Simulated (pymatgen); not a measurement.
# Two forms of CuNi told apart by their powder lines

CuNi is shown here in two structures: trigonal R3̄m with a = 2.478 Å and c = 12.215 Å, and hexagonal P6̄m2 with a = 2.472 Å and c = 4.100 Å; both cells were computed by DFT. Both patterns are computed, not measured: kinematic X-ray intensities for Mo Kα radiation (0.7107 Å) from 2° to 60°, with B factors of 1.2 to 1.6 Å² and neutral spherical atoms. Lines under 2 % of the strongest are left out.

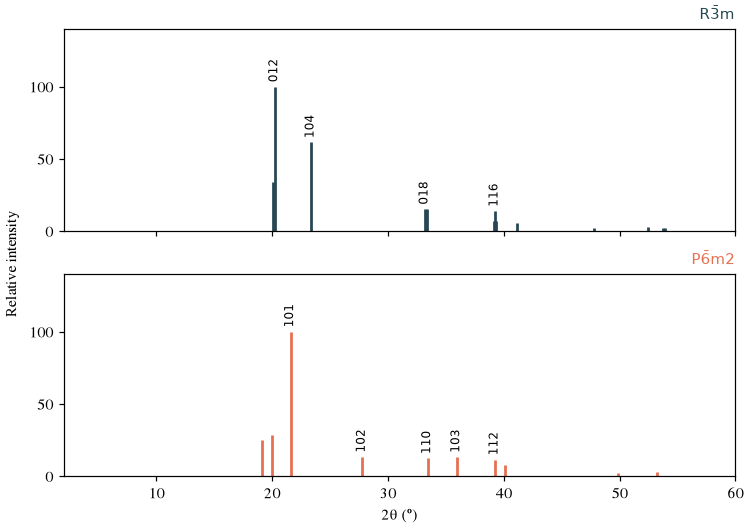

A line at 23.35° (61 %) points to R3̄m: P6̄m2 has none within 0.6° of it. A line at 21.59° (100 %) points to P6̄m2: R3̄m has none within 0.6° of it. Both take about 10.8 Å³ an atom, so the density would hardly tell them apart. The simulation doesn't tell which of the two is stable.

What the underlying runs cost (pymatgen, X-ray powder pattern, CuNi): 2 runs, 2.5 to 2.8 s each, on 1 thread of AMD EPYC 7R43 (Zen 3), shared host.
